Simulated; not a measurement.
# The hydrogen interstitial H_i (antibonding, by N) in GaN (P6_3mc) at charge +1, part 2 of 2

Wanted: the geometry of H_i (antibonding, by N) at charge +1 in GaN (P6_3mc), and the states that it brings. We take a cell of 72 host atoms with 1 H put in.

Plane-wave PAW DFT, PBE; relaxation and single points of a defect supercell at fixed charge in a uniform background.

So far: The structure; Relaxing the atoms, PBE.

### Step 3. Single point on the relaxed structure

Level of this step: plane-wave PAW DFT, PBE; single point of a charged defect supercell on the structure relaxed with PBE; PAW set soft_1.

The relaxed structure is kept and the sampling changed to a 2×2×2 shifted mesh. This run also reports how far each state near the gap is spread.

The sampling is now a 2×2×2 shifted mesh.

qp1.point/input.yaml

```yaml
crystal:
  checkpoint: "../qp1.relax_smeared.run"
  host: checkpoint
total_charge: 1
basis:
  ecutwfc: 420
  xc_grid: 2
hamiltonian:
  xc: pbe
  pseudopotentials: { kind: paw, paw: { folder: soft_1 } }
kpoints:
  mp_grid: { grid: [2, 2, 2], shift: [0.5, 0.5, 0.5] }
scf:
  occupations: { method: fermi_dirac, width: 0.01 }
  max_iter: 80
output:
  forces: true
  eigenvalues: true
  charged_corrections:
    epsilon: [5.83, 5.83, 6.02]
    static_epsilon: [10.1, 10.1, 11.19]
    defect_position: [0.614274, 0.561881, 0.405413]
  eigenstates: { localisation: true }
  populations: true
  band_densities: [{ bands: [v1, v1] }, { bands: [c1, c1] }]
  write_density: true
  write_potential: true
  volumetric_format: npy
checkpoint:
  read: "../qp1.relax_smeared.run"
  write: "../qp1.point.run"
  compress: false
  write_wavefunctions: false
  write_every: 100000
```

On the command line:

```console
$ dft run input.yaml --threads 4 --pin off --max-ram 11304MiB --backend cpu --events-out ev --progress --plain --runs-dir out
```

Numbers of over 12 decimals in the logs are rounded to 6 here.

Output:

```text
[...]
Warning: at least one further symmetry operation maps every atom of the structure, as the run holds it, onto an atom to within 2.57e-5 (fractional), and is not used: no operation is sought that the atoms, as the run holds them, miss by more than 2.00e-5, [...]
crystal.checkpoint: the structure is that of <dir>, a `relax` run, at its step 8: its result, under pbe at a charge of 1 e; 73 atoms read, 0 with a starting moment; crystal.structure_sha256 for this input is
[...]
Crystal: 73 atoms, lattice volume = 846.773 Å³
Basis set: ecut = 420 eV, 16529 PW (Γ), exchange–correlation on 144×144×144 points (8 copies of the dense FFT grid, shifted against one another)
Bands: 397, of which v1, the nominal top of the filled ones, is band 324 counted from 1 (323 counted from 0)
Symmetry: 1 space group operations
[...]
k-points: 4 of 8 (time reversal used)
[...]
Stability of the state it starts from, as read at its close in the unpolarized treatment: not read negative (Ritz values of 1 − χ₀K, real part plus size of imaginary part, from 1.1 to 1.6, by its mixing steps under no symmetry)
[...]
iter 1 solved again at ethr=4.30e-5 eV; its pass at ethr=3.10e-3 eV (dr2=2.79e-1 eV) is discarded
[...]
SCF iter   9: F=-150070.427298 eV  HF=-150070.427298 eV  |F-HF|=2.87e-8  |Δ(HF+E_count)|=   1.04e-7  Δρ=2.16e-6  dr2=4.07e-8  ethr=1.54e-11  ⟨swp⟩=7.0  Hψ=9214  notcnv=0
SCF 1 converged in 9 iterations: F = -150070.427298 eV  dr2 = 4.07e-8
[...]
SCF converged after 9 iterations
Free energy (F): -150070.427298 eV
[...]
Internal energy: -150070.427298 eV  (E = F + TS)
E sigma→0 (E₀):  -150070.427298 eV
Fermi energy:    10.492408 eV
[...]
--- Forces (eV/Å), atoms counted from 1 ---
  atom   1  Ga     0.00535348     0.00649296    -0.00997843
  atom   2  Ga     0.01635407    -0.01248857    -0.02303029
  [... 30 atoms left out ...]
  atom  33  Ga     0.00066567    -0.02896693    -0.01061995
  atom  34  Ga     0.00717932    -0.04231507    -0.03123861
  atom  35  N     -0.00420519    -0.44057898     0.28774098
  atom  36  N     -0.02530211     0.02093395     0.02526699
  [... 6 atoms left out ...]
  atom  43  N      0.06701948     0.03195402    -0.02235427
  [... 14 atoms left out ...]
  atom  58  Ga    -0.00621899    -0.04097300    -0.02979094
  [... 1 atom left out ...]
  atom  60  N      0.02223261     0.01875694     0.02524330
  [... 5 atoms left out ...]
  atom  66  Ga    -0.00017230    -0.01141682    -0.03177037
  atom  67  N     -0.06223161     0.03425033    -0.01994049
  [... 5 atoms left out ...]
  atom  73  H      0.00040615     0.31773123    -0.06896661
  max |Σ_I F_I| component: 1.28e-4 eV/Å
[...]
F Makov-Payne    = n/a  (the rows are of the electrons' constant alone; dft place-levels tells what screens the charge)
[...]
--- Band table (eV) ---
[...]
[... further k-points left out ...]
--- Löwdin populations: 73 sites ---
  site symbol       q [e]
     0     Ga     12.1952
     1     Ga     12.1956
  [... 30 atoms left out ...]
    32     Ga     12.1956
    33     Ga     12.1970
    34      N      5.7497
    35      N      5.7577
  [... 6 atoms left out ...]
    42      N      5.7600
  [... 14 atoms left out ...]
    57     Ga     12.1973
  [... 1 atom left out ...]
    59      N      5.7576
  [... 5 atoms left out ...]
    65     Ga     12.2096
    66      N      5.7599
  [... 5 atoms left out ...]
    72      H      0.6992
  spilling = 0.001504 (of n_electrons = 648.000000)
--- Band densities, each state counted as filled ---
  window                                       electrons  max residual (eV)  cut levels
  bands: [v1, v1]                               2.000000             1.7e-9           0
  bands: [c1, c1]                               2.000000             1.1e-4           0
```

Elapsed: 1.9 min, on 4 threads of Arm Neoverse V2, shared host; peak memory 5.8 GiB.

Under PBE at a 2×2×2 shifted mesh the largest force component on this structure is 0.44 eV/Å, so it isn't at rest in these settings.

From eigenstates.tsv, first k-point; energies on the run's zero. The participation number counts the atoms that a state is spread over, of 73; bands count from 0.

| spin | band | energy (eV) | occupation | participation | largest share on | share |
| --- | --- | --- | --- | --- | --- | --- |
| both | 318 | 8.641 | 2.00 | 38.9 | N71 | 0.05 |
| both | 319 | 8.681 | 2.00 | 41.5 | N31 | 0.05 |
| both | 320 | 8.696 | 2.00 | 46.7 | N47 | 0.04 |
| both | 321 | 8.734 | 2.00 | 43.5 | N12 | 0.04 |
| both | 322 | 8.923 | 2.00 | 45.3 | N72 | 0.03 |
| both | 323 | 8.985 | 2.00 | 43.9 | N23 | 0.04 |
| both | 324 | 12.416 | 0.00 | 61.3 | Ga26 | 0.05 |
| both | 325 | 13.016 | 0.00 | 23.8 | Ga26 | 0.16 |
| both | 326 | 13.232 | 0.00 | 60.9 | N43 | 0.03 |
| both | 327 | 13.342 | 0.00 | 52.9 | Ga26 | 0.06 |
| both | 328 | 13.535 | 0.00 | 63.2 | Ga34 | 0.03 |

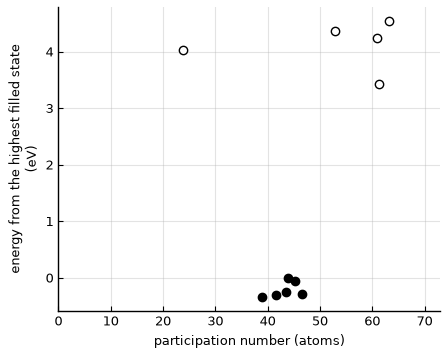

States next to the filling edge at the first k-point: energy against spread. Filled marks are occupied, open marks empty.

Under PBE at the first k-point of a 2×2×2 shifted mesh, the highest filled state is spread over 44 of 73 atoms, and the lowest empty one, 3.43 eV above it, is spread over 61 of 73 atoms.

Valence electrons by atom (Löwdin), nearest atoms first, with the excess over far atoms of the same element, which can also hold differences between inequivalent host sites (the log counts sites from 0):

| atom | distance from the centre (Å) | electrons | excess |
| --- | --- | --- | --- |
| H73 | 0.22 | 0.699 | - |
| N35 | 0.82 | 5.750 | -0.006 |
| Ga58 | 2.03 | 12.197 | -0.002 |
| Ga34 | 2.04 | 12.197 | -0.002 |
| Ga33 | 2.07 | 12.196 | -0.003 |
| N67 | 2.44 | 5.760 | 0.004 |
| N43 | 2.44 | 5.760 | 0.004 |
| N60 | 2.81 | 5.758 | 0.002 |

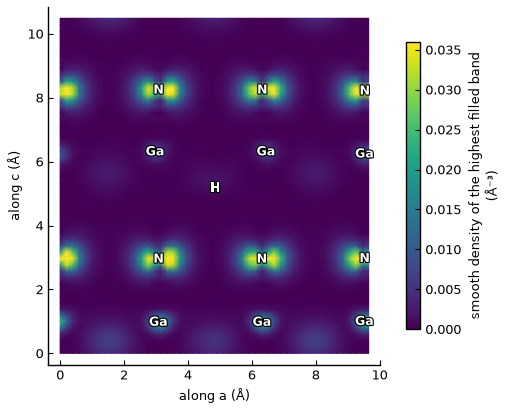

Smooth density of the highest filled band in the ac plane at fractional y = 0.562, through the centre, with atoms of Ga and N and H within 0.45 Å of it.

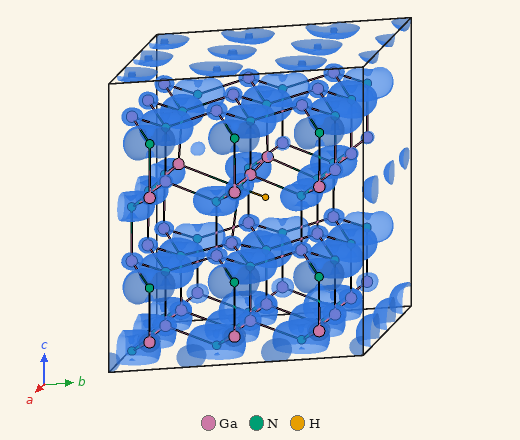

Surface of smooth density of the highest filled band = 0.0051 Å⁻³, which holds about 70 % of the integral of its size.

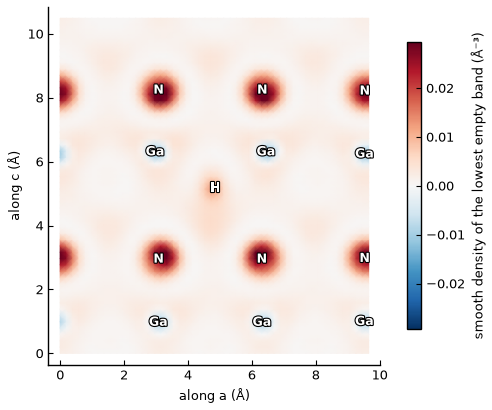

Smooth density of the lowest empty band in the ac plane at fractional y = 0.562, through the centre, with atoms of Ga and N and H within 0.45 Å of it.

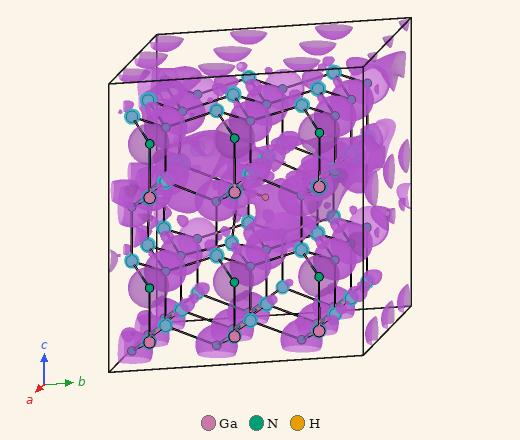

Surfaces of smooth density of the lowest empty band = ±0.0034 Å⁻³, which hold about 50 % of the integral of its size. The two colours are the two signs.

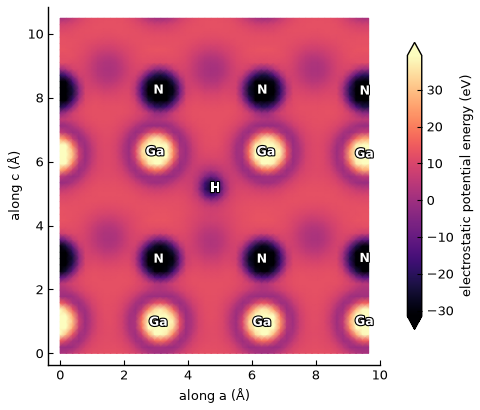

Electrostatic potential energy in the ac plane at fractional y = 0.562, through the centre, with atoms of Ga and N and H within 0.45 Å of it. With pseudopotentials it is smooth inside the atoms' cores, unlike the true potential.

### Step 4. Outcome

```
charge                                                                 : +1
total moment                                                           : none, the run has no spin polarisation
energy gained in the first finished relaxation of this state as set up : 2.80 eV, from the start as set up
largest displacement from the places given at the start                : 0.23 Å
neighbours of H73                                                      : N 1.03, Ga 2.09, Ga 2.09, Ga 2.11, N 2.31, N 2.31 Å
highest filled state at the first k-point                              : spread over 44 of 73 atoms
lowest empty state at the first k-point                                : 3.43 eV above it, spread over 61 of 73 atoms
```

At charge +1 the cell relaxes by 2.80 eV from its start (a figure that depends in part on that start) in its first finished relaxation; after the last one (PBE) atoms stand up to 0.23 Å from the places given at the start; at the first k-point the highest filled state is spread over 44 of 73 atoms and the lowest empty one lies 3.43 eV above it. The energy fell by 2.804 eV from the randomly displaced start; against the sites as typed, N35 ends farthest off, by 0.23 Å, once the mean shift is taken out. Keep in mind: PBE makes the gap too small and tends to spread out bound carriers; force components of up to 0.44 eV/Å remain in a run at the final settings.

[Logs are printed without paths, hosts, clocks, repeated set-up lines and the standing remarks that a program may print on its own settings, such as how far it seeks lower states.]

[Hosts, paths, dates, database ids (printed as entryN), source tags and the programs' standing remarks are cut or masked in the printed files.]

[A defect's name tells the site on which it was built; relaxed atoms can leave that site.]

[For some hosts the program warned that the k-mesh of the response run may be too coarse for force constants and the static dielectric constant; such warnings are not shown here.]
